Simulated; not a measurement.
# Single-point calculation of CH$_{3}$FSi$_{2}$

The run: single-point calculation of CH$_{3}$FSi$_{2}$. Method and program: RKS PBE-D4/def2-TZVPP.

The geometry comes from this level: PBE0-D4/def2-TZVP.

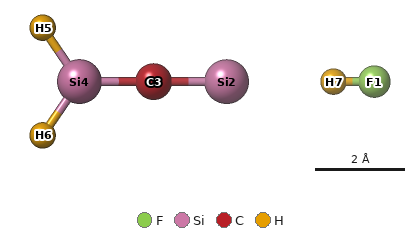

*The structure as given in the input (ball-and-stick view, seen on its broad side; atoms are numbered from 1 in the order of the input).*

Bond lengths as drawn: C–Si 1.66 to 1.69 Å, F–H 0.93 Å and H–Si 1.48 Å.

**The input**
```yaml
crystal:
  periodic: [false, false, false]
  atoms:
    - {symbol: F, position_ang: [-2.613413, 1.945371, 4.198689]}
    - {symbol: Si, position_ang: [-0.789308, 0.717479, 1.652384]}
    - {symbol: C, position_ang: [0.108665, 0.111084, 0.393145]}
    - {symbol: Si, position_ang: [1.016971, -0.506095, -0.889252]}
    - {symbol: H, position_ang: [1.172281, -1.950135, -1.186249]}
    - {symbol: H, position_ang: [1.762366, 0.325948, -1.863803]}
    - {symbol: H, position_ang: [-2.107834, 1.605552, 3.494268]}
basis:
  gaussian: {orbitals: def2-TZVPP}
hamiltonian: {xc: pbe, dispersion: d4}
```

Run on 2 threads of AMD EPYC, 31 GiB of memory available, shared host.

Launched with:
```bash
dft run in.yaml --threads 2 --pin off --events-out ev --progress --plain --max-ram 4352MiB
```

**The program's output**
```
Functional definition: PBE
  name "PBE"
  cite "Perdew, Burke & Ernzerhof, Phys. Rev. Lett. 77, 3865 (1996) doi:10.1103/PhysRevLett.77.3865"
  parent pbe
  parameter kappa = 0.804
  parameter beta = 0.06672455060314922
  exchange = pbe_x(kappa = kappa, mu = beta*pi^2/3)
  correlation = pbe_c(beta = beta)
1089 factors; their error is unknown
mean field evaluation 1: about -19524.0725 eV, gradient 9.4e1 eV
mean field evaluation 2: about -19418.2535 eV, gradient 1.6e2 eV
mean field evaluation 4: about -19541.3237 eV, gradient 3.2e1 eV
mean field evaluation 8: about -19544.6930 eV, gradient 3.3e-1 eV
mean field evaluation 16: about -19544.6602 eV, gradient 3.9e-4 eV
mean field -19544.66018029 eV, -718.2530137791 hartree, gradient 6.7e-5 eV, S^2 0.000000; 0 other end points of the search recorded, 0 dependent functions left out
reference -19544.66021833 eV, -718.2530151771 hartree; 23, 23 occupied and 165, 165 virtual orbitals, 1089 factors
Total energy: -19544.81078262 eV, -718.2585483127 hartree
```

**Key numbers**

| quantity | value |
| --- | --- |
| outcome | converged |
| total energy | −19544.8108 eV |
| mean-field energy | −19544.6602 eV |
| dispersion energy | −0.1506 eV |
| SCF solution under orbital rotations | stable |
| wall time | 0.65 s (CPU time 1.2 s) |
| peak memory | 0.21 GiB |
